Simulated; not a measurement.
**SiC$_{20}$: geometry relaxation (part 1 of 2)**

- system: SiC$_{20}$ (slab, 21 atoms in the cell)
- method: DFT LDA, scalar-relativistic, plane waves, PAW, PAW set soft_1, no spin polarisation

The structure derives from a Materials Project entry. The input holds or restrains some coordinates. Forces given for the steps count only the free coordinates. Figures and captions count atoms from 1; the log counts them from 0 in places.

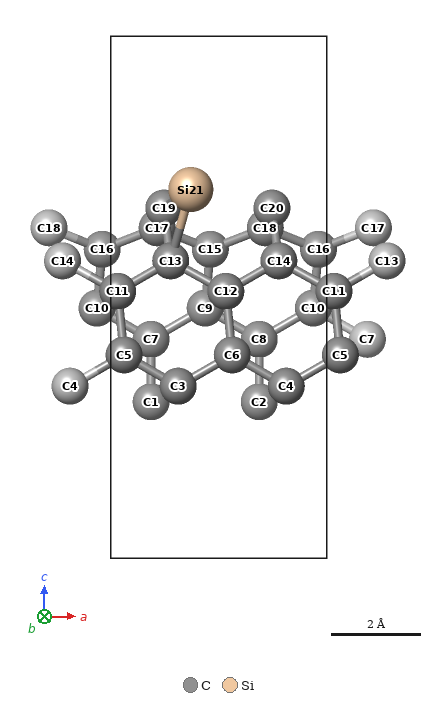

The input geometry (ball-and-stick view of the cell of the calculation, with the vacuum cut short, along the b axis; neighbours outside the cell are drawn fainter; atoms are numbered from 1 in the order of the input). An atom can appear more than once, as a periodic image.

**Input**
```yaml
crystal:
  lattice:
    - [4.8886397374, 0.0, 0.0]
    - [0.0, 6.7320639185, 0.0]
    - [0.0, 0.0, 19.8779297502]
  atoms:
    - { symbol: C, position: [0.1873445658, 0.7499862731, 0.2012281988] }
    - { symbol: C, position: [0.6873445658, 0.7499862731, 0.2012281988] }
    - { symbol: C, position: [0.3122616418, 0.2500137269, 0.2189744258] }
    - { symbol: C, position: [0.8122616418, 0.2500137269, 0.2189744258] }
    - { symbol: C, position: [0.0622461176, 0.2500137269, 0.2544882356] }
    - { symbol: C, position: [0.5622461176, 0.2500137269, 0.2544882356] }
    - { symbol: C, position: [0.1871631936, 0.7499862731, 0.2722344626] }
    - { symbol: C, position: [0.6871631936, 0.7499862731, 0.2722344626] }
    - { symbol: C, position: [0.4371476695, 0.7499862731, 0.3077482725] }
    - { symbol: C, position: [0.9371476696, 0.7499862731, 0.3077482725] }
    - { symbol: C, position: [0.03273316, 0.2593588811, 0.3267972099] }
    - { symbol: C, position: [0.53273316, 0.2593588811, 0.3267972099] }
    - { symbol: C, position: [0.2778387656, 0.2880713332, 0.3614247234] }
    - { symbol: C, position: [0.7778387656, 0.2880713332, 0.3614247234] }
    - { symbol: C, position: [0.4611295625, 0.6809589459, 0.374607266] }
    - { symbol: C, position: [0.9611295625, 0.6809589459, 0.374607266] }
    - { symbol: C, position: [0.2151187046, 0.6005973959, 0.3990088605] }
    - { symbol: C, position: [0.7151187046, 0.6005973959, 0.3990088605] }
    - { symbol: C, position: [0.245833193, 0.4038298762, 0.4214689284] }
    - { symbol: C, position: [0.745833193, 0.4038298762, 0.4214689284] }
    - { symbol: Si, position: [0.370833193, 1.1538298762, 0.4425295765] }
basis:
  ecutwfc: 420
kpoints:
  mp_grid: { grid: [6, 4, 1] }
hamiltonian:
  xc: lda
  pseudopotentials: { kind: paw, paw: { folder: soft_1 } }
scf:
  occupations: { method: gaussian, width: 0.1 }
output:
  forces: true
  eigenvalues: true
relax:
  adjacent_minimum: "off"
  f_tol: 0.025
  max_steps: 16
  constraints:
    - { sites: [0, 1, 2, 3, 4, 5, 6, 7, 8, 9, 10, 11, 12, 13, 14, 15, 16, 17, 18, 19] }
    - { sites: [20], fix: xy }
efield:
  axis: 3
  dipole_correction: true
  ramp_width: 0.04
```

Machine: 4 threads of Arm Neoverse N1, 98 GiB of memory available, shared host.

Run as:
```bash
dft run input.yaml --threads 4 --pin off --max-ram 12288MiB --backend cpu --events-out ev --progress --plain --runs-dir out
```

**What the program printed**
```
Warning: [file] the record states the generating functional pbe (its physics header spells it `PBE`), which answers neither for hamiltonian.xc's functional nor for the lda family's — results may be inconsistent (PPs are generated against a specific XC)
Warning: [file] the record states the generating functional pbe (its physics header spells it `PBE`), which answers neither for hamiltonian.xc's functional nor for the lda family's — results may be inconsistent (PPs are generated against a specific XC)
Engine: dft, aarch64-unknown-linux-gnu
Pseudopotentials: kind: paw
Pseudopotential: C, paw, valence charge 4, recommended cutoff 420 eV (normal), [file]
Pseudopotential: Si, paw, valence charge 4, recommended cutoff 420 eV (normal), [file]
Functional definition: SPW92
  exchange = slater_x
  correlation = pw_c
Crystal: 21 atoms, lattice volume = 654.195 Å³
Basis set: ecut = 420 eV, 12725 PW (Γ)
Bands: 63, of which v1, the nominal top of the filled ones, is band 42 counted from 1 (41 counted from 0)
Symmetry: 1 space group operations
Space group: P1 (ITA 1), of the structure as read, at distance tolerance 8.7e-5 Å
k-points: 14 of 24 (time reversal used)
Non-local potential: C, projectors of the file, l = 0: 2, l = 1: 2, l = 2: 1
Non-local potential: Si, projectors of the file, l = 0: 2, l = 1: 2, l = 2: 1
PAW form: soft (Blöchl's): semilocal exchange-correlation on the pseudo side does not see the compensation charge
PAW frozen core: C, regenerated for the run's functional, and the local potential with it (the file was generated under x = pbe(κ = 0.804, μ = 0.2195149727645171), c = pbe(β = 0.06672455060314922))
PAW frozen core: Si, regenerated for the run's functional, and the local potential with it (the file was generated under x = pbe(κ = 0.804, μ = 0.2195149727645171), c = pbe(β = 0.06672455060314922))
PAW one-centre angular grid: C, 110 points (default); XC on 64 Gauss nodes
PAW one-centre angular grid: Si, 110 points (default); XC on 64 Gauss nodes
Initial density: superposition of atomic densities (neutral atoms: chi_scale 0, normalization atom)
Initial wavefunctions: pseudopotential atomic-orbital guess
Functional: x = slater, c = lda
SCF iter   1: F=—  HF=-5453.169969 eV  |F-HF|=—  |Δ(HF+E_count)|=         —  Δρ=7.19e-2  dr2=4.38e1  ethr=3.10e-3  p=0.000 e·Å  D=2.49e-8 V/Å  ΔV_dip=-0.00 eV  dr2_dipole=3.49e0  V_vac-E_F(+/−)=8.39/8.39 eV  ⟨swp⟩=9.6  Hψ=5221  notcnv=0  defer=101
efield: sawtooth ramp at fractional position 0.8019 (placed from the atoms, in the widest stretch of the axis that holds none; the zero of the levels goes with the place), width 0.0400; the density the first Hamiltonian is built on has a dipole p = 0.000 e·Å; the dipole correction subtracts the counter field D = 2.49e-8 V/Å, which shifts the + side's vacuum level by -0.00 eV against the − side's; the planar-averaged density in the ramp window peaks in size at 9.8e-8 e/Å³
preconditioner: auto → LDOS  [metal: Δε(μ)=0.010 eV  Ē_g=13.482 eV  σ=0.100 eV  W_gap=0.05  n_scr=86 (ndim 8)  ℏωp=13.3 eV  f_vac=0.607  D(μ)=8.15/eV (n_scr^D=32)  β→1.0]
SCF iter   2: F=—  HF=-5443.907817 eV  |F-HF|=—  |Δ(HF+E_count)|=    9.26e0  Δρ=5.13e-2  dr2=4.11e1  ethr=3.10e-3  p=0.529 e·Å  D=1.46e-1 V/Å  ΔV_dip=-2.91 eV  dr2_dipole=3.48e0  V_vac-E_F(+/−)=5.04/7.95 eV  ⟨swp⟩=3.4  Hψ=2304  notcnv=0  defer=183
SCF iter   3: F=—  HF=-5441.137478 eV  |F-HF|=—  |Δ(HF+E_count)|=    2.77e0  Δρ=2.44e-2  dr2=1.06e1  ethr=3.10e-3  p=0.368 e·Å  D=1.02e-1 V/Å  ΔV_dip=-2.02 eV  dr2_dipole=8.76e-1  V_vac-E_F(+/−)=5.38/7.40 eV  ⟨swp⟩=3.5  Hψ=1804  notcnv=0  defer=166
SCF iter   4: F=—  HF=-5440.367370 eV  |F-HF|=—  |Δ(HF+E_count)|=   7.70e-1  Δρ=1.12e-2  dr2=2.32e0  ethr=3.10e-3  p=0.494 e·Å  D=1.37e-1 V/Å  ΔV_dip=-2.72 eV  dr2_dipole=3.43e-1  V_vac-E_F(+/−)=4.87/7.59 eV  ⟨swp⟩=2.6  Hψ=1152  notcnv=0  defer=166
SCF iter   5: F=—  HF=-5440.186268 eV  |F-HF|=—  |Δ(HF+E_count)|=   1.81e-1  Δρ=4.62e-3  dr2=3.06e-1  ethr=2.77e-3  p=0.522 e·Å  D=1.44e-1 V/Å  ΔV_dip=-2.87 eV  dr2_dipole=5.19e-2  V_vac-E_F(+/−)=4.78/7.65 eV  ⟨swp⟩=1.1  Hψ=936  notcnv=0  defer=167
SCF iter   6: F=—  HF=-5440.168508 eV  |F-HF|=—  |Δ(HF+E_count)|=   1.78e-2  Δρ=2.72e-3  dr2=8.05e-2  ethr=3.65e-4  p=0.550 e·Å  D=1.52e-1 V/Å  ΔV_dip=-3.02 eV  dr2_dipole=1.90e-3  V_vac-E_F(+/−)=4.66/7.69 eV  ⟨swp⟩=1.2  Hψ=798  notcnv=0  defer=173
SCF iter   7: F=—  HF=-5440.167533 eV  |F-HF|=—  |Δ(HF+E_count)|=   9.74e-4  Δρ=1.69e-3  dr2=3.64e-2  ethr=9.58e-5  p=0.559 e·Å  D=1.55e-1 V/Å  ΔV_dip=-3.08 eV  dr2_dipole=4.23e-3  V_vac-E_F(+/−)=4.63/7.71 eV  ⟨swp⟩=2.0  Hψ=1052  notcnv=0  defer=173
SCF iter   8: F=—  HF=-5440.164965 eV  |F-HF|=—  |Δ(HF+E_count)|=   2.57e-3  Δρ=4.58e-4  dr2=2.63e-3  ethr=4.34e-5  p=0.565 e·Å  D=1.56e-1 V/Å  ΔV_dip=-3.10 eV  dr2_dipole=4.43e-4  V_vac-E_F(+/−)=4.61/7.72 eV  ⟨swp⟩=1.7  Hψ=959  notcnv=0  defer=173
SCF iter   9: F=—  HF=-5440.165110 eV  |F-HF|=—  |Δ(HF+E_count)|=   1.45e-4  Δρ=1.47e-4  dr2=2.94e-4  ethr=3.13e-6  p=0.566 e·Å  D=1.57e-1 V/Å  ΔV_dip=-3.11 eV  dr2_dipole=2.77e-5  V_vac-E_F(+/−)=4.61/7.72 eV  ⟨swp⟩=1.5  Hψ=909  notcnv=0  defer=174
SCF iter  10: F=—  HF=-5440.165173 eV  |F-HF|=—  |Δ(HF+E_count)|=   6.30e-5  Δρ=1.21e-4  dr2=2.10e-4  ethr=3.51e-7  p=0.567 e·Å  D=1.57e-1 V/Å  ΔV_dip=-3.12 eV  dr2_dipole=1.64e-5  V_vac-E_F(+/−)=4.61/7.73 eV  ⟨swp⟩=2.5  Hψ=1168  notcnv=0  defer=174
SCF iter  11: F=—  HF=-5440.165167 eV  |F-HF|=—  |Δ(HF+E_count)|=   5.68e-6  Δρ=5.98e-5  dr2=7.77e-5  ethr=2.49e-7  p=0.568 e·Å  D=1.57e-1 V/Å  ΔV_dip=-3.12 eV  dr2_dipole=5.94e-6  V_vac-E_F(+/−)=4.61/7.73 eV  ⟨swp⟩=1.1  Hψ=722  notcnv=0  defer=174
SCF iter  12: F=-5440.165167 eV  HF=-5440.165170 eV  |F-HF|=2.90e-6  |Δ(HF+E_count)|=   3.01e-6  Δρ=1.96e-5  dr2=5.52e-6  ethr=1.86e-8  p=0.568 e·Å  D=1.57e-1 V/Å  ΔV_dip=-3.12 eV  dr2_dipole=5.77e-8  V_vac-E_F(+/−)=4.61/7.73 eV  ⟨swp⟩=27.4  Hψ=7336  notcnv=0
SCF 1 converged in 12 iterations: F = -5440.165167 eV  dr2 = 5.52e-6
  greatest PAW one-centre occupation: 0.732 electrons in one spin orbital (limit 2), on the Si atom at site 20 (counted from 0), in its partial waves of l = 0
relax step   1: F+E_penalty+E_count = -5440.16516698 eV  Δ(F+E_penalty+E_count) = +0.000e0 eV  max|allowed force component| = 1.713e0 eV/Å  Δτ_max = 0.0000 Å  (12 SCF iters, dr2 threshold 1.56e-5 eV, accepted)
Initial density: handed on by an earlier stage of this run
Initial wavefunctions: those handed on with the density
iter 1 solved again at ethr=3.43e-5 eV; its pass at ethr=3.10e-3 eV (dr2=2.88e-2 eV) is discarded
SCF iter   1: F=—  HF=-5440.249840 eV  |F-HF|=—  |Δ(HF+E_count)|=         —  Δρ=1.20e-3  dr2=2.70e-2  ethr=3.43e-5  p=0.568 e·Å  D=1.57e-1 V/Å  ΔV_dip=-3.12 eV  dr2_dipole=6.66e-3  V_vac-E_F(+/−)=4.60/7.72 eV  ⟨swp⟩=2.3  Hψ=2513  notcnv=0  defer=174
efield: sawtooth ramp at fractional position 0.8019 (handed on by an earlier solve), width 0.0400; the density the first Hamiltonian is built on has a dipole p = 0.568 e·Å; the dipole correction subtracts the counter field D = 1.57e-1 V/Å, which shifts the + side's vacuum level by -3.12 eV against the − side's; the planar-averaged density in the ramp window peaks in size at 1.5e-7 e/Å³
preconditioner: auto → LDOS  [metal: Δε(μ)=0.028 eV  Ē_g=12.099 eV  σ=0.100 eV  W_gap=0.15  n_scr=86 (ndim 8)  ℏωp=13.3 eV  f_vac=0.618  D(μ)=13.04/eV (n_scr^D=86)  β→1.0]
SCF iter   2: F=—  HF=-5440.246550 eV  |F-HF|=—  |Δ(HF+E_count)|=   3.29e-3  Δρ=5.10e-4  dr2=1.87e-3  ethr=3.22e-5  p=0.579 e·Å  D=1.60e-1 V/Å  ΔV_dip=-3.18 eV  dr2_dipole=5.72e-5  V_vac-E_F(+/−)=4.54/7.73 eV  ⟨swp⟩=2.6  Hψ=1143  notcnv=0  defer=174
SCF iter   3: F=—  HF=-5440.246339 eV  |F-HF|=—  |Δ(HF+E_count)|=   2.11e-4  Δρ=2.52e-4  dr2=8.90e-4  ethr=2.23e-6  p=0.582 e·Å  D=1.61e-1 V/Å  ΔV_dip=-3.20 eV  dr2_dipole=9.82e-5  V_vac-E_F(+/−)=4.53/7.73 eV  ⟨swp⟩=2.1  Hψ=1284  notcnv=0  defer=174
SCF iter   4: F=—  HF=-5440.246239 eV  |F-HF|=—  |Δ(HF+E_count)|=   1.01e-4  Δρ=9.78e-5  dr2=1.06e-4  ethr=1.06e-6  p=0.582 e·Å  D=1.61e-1 V/Å  ΔV_dip=-3.20 eV  dr2_dipole=3.00e-6  V_vac-E_F(+/−)=4.53/7.73 eV  ⟨swp⟩=2.1  Hψ=1166  notcnv=0  defer=174
SCF iter   5: F=-5440.246243 eV  HF=-5440.246243 eV  |F-HF|=7.08e-7  |Δ(HF+E_count)|=   4.72e-6  Δρ=3.55e-5  dr2=1.32e-5  ethr=1.19e-7  p=0.583 e·Å  D=1.61e-1 V/Å  ΔV_dip=-3.20 eV  dr2_dipole=1.68e-7  V_vac-E_F(+/−)=4.52/7.73 eV  ⟨swp⟩=17.1  Hψ=5681  notcnv=0
SCF 2 converged in 5 iterations: F = -5440.246243 eV  dr2 = 1.32e-5
relax step   2: F+E_penalty+E_count = -5440.24624271 eV  Δ(F+E_penalty+E_count) = -8.108e-2 eV  max|allowed force component| = 1.062e0 eV/Å  Δτ_max = 0.0588 Å  (5 SCF iters, dr2 threshold 1.00e-4 eV, accepted)
SCF iter   1: F=—  HF=-5440.315216 eV  |F-HF|=—  |Δ(HF+E_count)|=         —  Δρ=1.96e-3  dr2=8.33e-2  ethr=9.95e-4  p=0.583 e·Å  D=1.61e-1 V/Å  ΔV_dip=-3.20 eV  dr2_dipole=2.18e-2  V_vac-E_F(+/−)=4.51/7.72 eV  ⟨swp⟩=3.9  Hψ=2067  notcnv=0  defer=169
efield: sawtooth ramp at fractional position 0.8019 (handed on by an earlier solve), width 0.0400; the density the first Hamiltonian is built on has a dipole p = 0.583 e·Å; the dipole correction subtracts the counter field D = 1.61e-1 V/Å, which shifts the + side's vacuum level by -3.20 eV against the − side's; the planar-averaged density in the ramp window peaks in size at 1.3e-7 e/Å³
preconditioner: auto → LDOS  [metal: Δε(μ)=0.004 eV  Ē_g=12.037 eV  σ=0.100 eV  W_gap=0.02  n_scr=86 (ndim 8)  ℏωp=13.3 eV  f_vac=0.615  D(μ)=12.79/eV (n_scr^D=80)  β→1.0]
SCF iter   2: F=—  HF=-5440.306529 eV  |F-HF|=—  |Δ(HF+E_count)|=   8.69e-3  Δρ=9.01e-4  dr2=6.07e-3  ethr=9.91e-5  p=0.601 e·Å  D=1.66e-1 V/Å  ΔV_dip=-3.30 eV  dr2_dipole=1.36e-4  V_vac-E_F(+/−)=4.42/7.72 eV  ⟨swp⟩=2.4  Hψ=1469  notcnv=0  defer=167
SCF iter   3: F=—  HF=-5440.305814 eV  |F-HF|=—  |Δ(HF+E_count)|=   7.15e-4  Δρ=4.46e-4  dr2=3.10e-3  ethr=7.23e-6  p=0.605 e·Å  D=1.67e-1 V/Å  ΔV_dip=-3.33 eV  dr2_dipole=3.72e-4  V_vac-E_F(+/−)=4.40/7.73 eV  ⟨swp⟩=2.0  Hψ=1251  notcnv=0  defer=167
SCF iter   4: F=—  HF=-5440.305503 eV  |F-HF|=—  |Δ(HF+E_count)|=   3.11e-4  Δρ=1.76e-4  dr2=3.58e-4  ethr=3.69e-6  p=0.607 e·Å  D=1.68e-1 V/Å  ΔV_dip=-3.34 eV  dr2_dipole=1.81e-5  V_vac-E_F(+/−)=4.39/7.73 eV  ⟨swp⟩=2.4  Hψ=1150  notcnv=0  defer=167
SCF iter   5: F=-5440.305507 eV  HF=-5440.305512 eV  |F-HF|=4.66e-6  |Δ(HF+E_count)|=   9.14e-6  Δρ=5.99e-5  dr2=3.65e-5  ethr=8.39e-8  p=0.608 e·Å  D=1.68e-1 V/Å  ΔV_dip=-3.34 eV  dr2_dipole=6.24e-7  V_vac-E_F(+/−)=4.38/7.73 eV  ⟨swp⟩=17.6  Hψ=5810  notcnv=0
SCF 3 converged in 5 iterations: F = -5440.305507 eV  dr2 = 3.65e-5
relax step   3: F+E_penalty+E_count = -5440.30550733 eV  Δ(F+E_penalty+E_count) = -5.926e-2 eV  max|allowed force component| = 1.255e-1 eV/Å  Δτ_max = 0.1033 Å  (5 SCF iters, dr2 threshold 7.05e-5 eV, accepted)
SCF iter   1: F=—  HF=-5440.306666 eV  |F-HF|=—  |Δ(HF+E_count)|=         —  Δρ=3.00e-4  dr2=1.96e-3  ethr=2.61e-5  p=0.608 e·Å  D=1.68e-1 V/Å  ΔV_dip=-3.34 eV  dr2_dipole=5.01e-4  V_vac-E_F(+/−)=4.38/7.72 eV  ⟨swp⟩=2.4  Hψ=1668  notcnv=0  defer=154
efield: sawtooth ramp at fractional position 0.8019 (handed on by an earlier solve), width 0.0400; the density the first Hamiltonian is built on has a dipole p = 0.608 e·Å; the dipole correction subtracts the counter field D = 1.68e-1 V/Å, which shifts the + side's vacuum level by -3.34 eV against the − side's; the planar-averaged density in the ramp window peaks in size at 1.9e-7 e/Å³
preconditioner: auto → LDOS  [metal: Δε(μ)=0.020 eV  Ē_g=12.004 eV  σ=0.100 eV  W_gap=0.11  n_scr=86 (ndim 8)  ℏωp=13.3 eV  f_vac=0.615  D(μ)=13.05/eV (n_scr^D=86)  β→1.0]
SCF iter   2: F=—  HF=-5440.306474 eV  |F-HF|=—  |Δ(HF+E_count)|=   1.91e-4  Δρ=1.54e-4  dr2=2.16e-4  ethr=2.33e-6  p=0.610 e·Å  D=1.69e-1 V/Å  ΔV_dip=-3.36 eV  dr2_dipole=7.29e-6  V_vac-E_F(+/−)=4.37/7.72 eV  ⟨swp⟩=2.1  Hψ=1383  notcnv=0  defer=154
SCF iter   3: F=—  HF=-5440.306533 eV  |F-HF|=—  |Δ(HF+E_count)|=   5.85e-5  Δρ=8.43e-5  dr2=1.08e-4  ethr=2.57e-7  p=0.611 e·Å  D=1.69e-1 V/Å  ΔV_dip=-3.36 eV  dr2_dipole=1.36e-5  V_vac-E_F(+/−)=4.37/7.73 eV  ⟨swp⟩=2.0  Hψ=1205  notcnv=0  defer=154
SCF iter   4: F=—  HF=-5440.306531 eV  |F-HF|=—  |Δ(HF+E_count)|=   1.55e-6  Δρ=3.73e-5  dr2=1.64e-5  ethr=1.29e-7  p=0.611 e·Å  D=1.69e-1 V/Å  ΔV_dip=-3.36 eV  dr2_dipole=6.94e-7  V_vac-E_F(+/−)=4.36/7.73 eV  ⟨swp⟩=2.8  Hψ=1310  notcnv=0  defer=154
SCF iter   5: F=—  HF=-5440.306534 eV  |F-HF|=—  |Δ(HF+E_count)|=   3.26e-6  Δρ=1.52e-5  dr2=2.43e-6  ethr=1.96e-8  p=0.611 e·Å  D=1.69e-1 V/Å  ΔV_dip=-3.36 eV  dr2_dipole=4.42e-8  V_vac-E_F(+/−)=4.36/7.73 eV  ⟨swp⟩=1.1  Hψ=751  notcnv=0  defer=154
SCF iter   6: F=-5440.306535 eV  HF=-5440.306536 eV  |F-HF|=4.65e-7  |Δ(HF+E_count)|=   1.31e-6  Δρ=9.16e-6  dr2=8.86e-7  ethr=1.17e-9  p=0.611 e·Å  D=1.69e-1 V/Å  ΔV_dip=-3.36 eV  dr2_dipole=2.23e-8  V_vac-E_F(+/−)=4.36/7.73 eV  ⟨swp⟩=15.1  Hψ=4582  notcnv=0
SCF 4 converged in 6 iterations: F = -5440.306535 eV  dr2 = 8.86e-7
  greatest PAW one-centre occupation: 0.733 electrons in one spin orbital (limit 2), on the Si atom at site 20 (counted from 0), in its partial waves of l = 0
relax step   4: F+E_penalty+E_count = -5440.30653520 eV  Δ(F+E_penalty+E_count) = -1.028e-3 eV  max|allowed force component| = 5.133e-3 eV/Å  Δτ_max = 0.0168 Å  (6 SCF iters, dr2 threshold 9.85e-7 eV, accepted)
iter 1 solved again at ethr=1.06e-9 eV; its pass at ethr=3.10e-3 eV (dr2=8.88e-7 eV) is discarded
SCF iter   1: F=—  HF=-5440.306536 eV  |F-HF|=—  |Δ(HF+E_count)|=         —  Δρ=9.16e-6  dr2=8.87e-7  ethr=1.06e-9  p=0.611 e·Å  D=1.69e-1 V/Å  ΔV_dip=-3.36 eV  dr2_dipole=2.23e-8  V_vac-E_F(+/−)=4.36/7.73 eV  ⟨swp⟩=1.0  Hψ=2156  notcnv=0
efield: sawtooth ramp at fractional position 0.8019 (handed on by an earlier solve), width 0.0400; the density the first Hamiltonian is built on has a dipole p = 0.611 e·Å; the dipole correction subtracts the counter field D = 1.69e-1 V/Å, which shifts the + side's vacuum level by -3.36 eV against the − side's; the planar-averaged density in the ramp window peaks in size at 8.5e-8 e/Å³
preconditioner: auto → LDOS  [metal: Δε(μ)=0.019 eV  Ē_g=12.001 eV  σ=0.100 eV  W_gap=0.11  n_scr=86 (ndim 8)  ℏωp=13.3 eV  f_vac=0.615  D(μ)=13.09/eV (n_scr^D=86)  β→1.0]
SCF iter   2: F=—  HF=-5440.306536 eV  |F-HF|=—  |Δ(HF+E_count)|=   4.76e-8  Δρ=6.04e-6  dr2=4.08e-7  ethr=1.06e-9  p=0.611 e·Å  D=1.69e-1 V/Å  ΔV_dip=-3.36 eV  dr2_dipole=2.96e-8  V_vac-E_F(+/−)=4.36/7.73 eV  ⟨swp⟩=1.4  Hψ=817  notcnv=0
SCF iter   3: F=—  HF=-5440.306536 eV  |F-HF|=—  |Δ(HF+E_count)|=   1.15e-7  Δρ=5.84e-6  dr2=3.55e-7  ethr=4.86e-10  p=0.611 e·Å  D=1.69e-1 V/Å  ΔV_dip=-3.36 eV  dr2_dipole=1.14e-8  V_vac-E_F(+/−)=4.36/7.73 eV  ⟨swp⟩=2.0  Hψ=1171  notcnv=0
SCF iter   4: F=-5440.306536 eV  HF=-5440.306536 eV  |F-HF|=2.36e-8  |Δ(HF+E_count)|=   7.37e-9  Δρ=1.39e-6  dr2=3.02e-8  ethr=1.19e-10  p=0.611 e·Å  D=1.69e-1 V/Å  ΔV_dip=-3.36 eV  dr2_dipole=5.63e-9  V_vac-E_F(+/−)=4.36/7.73 eV  ⟨swp⟩=5.0  Hψ=3721  notcnv=0
SCF 5 converged in 4 iterations: F = -5440.306536 eV  dr2 = 3.02e-8
relax step   5: F+E_penalty+E_count = -5440.30653582 eV  Δ(F+E_penalty+E_count) = -6.121e-7 eV  max|allowed force component| = 5.008e-3 eV/Å  Δτ_max = 0.0000 Å  (4 SCF iters, accepted)
```

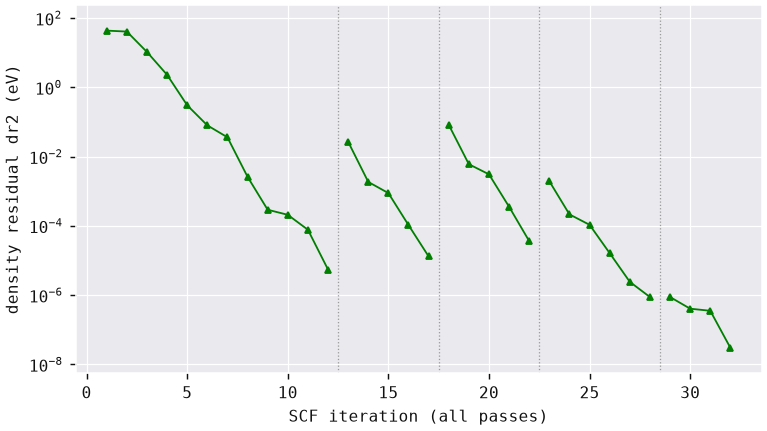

Convergence of the self-consistent field: density residual dr2 against the SCF iteration. The dotted lines part the SCF passes of the relaxation: geometry steps, rejected trials and re-solves on a re-selected basis. The 5 passes take 4 to 12 iterations each, 32 in all.

Time and hardware: the LDA relaxation behind this (21 atoms in its input) took 2.4 min (wall time) on 4 threads of Arm Neoverse N1. The machine was shared with other jobs. The program was a development build.
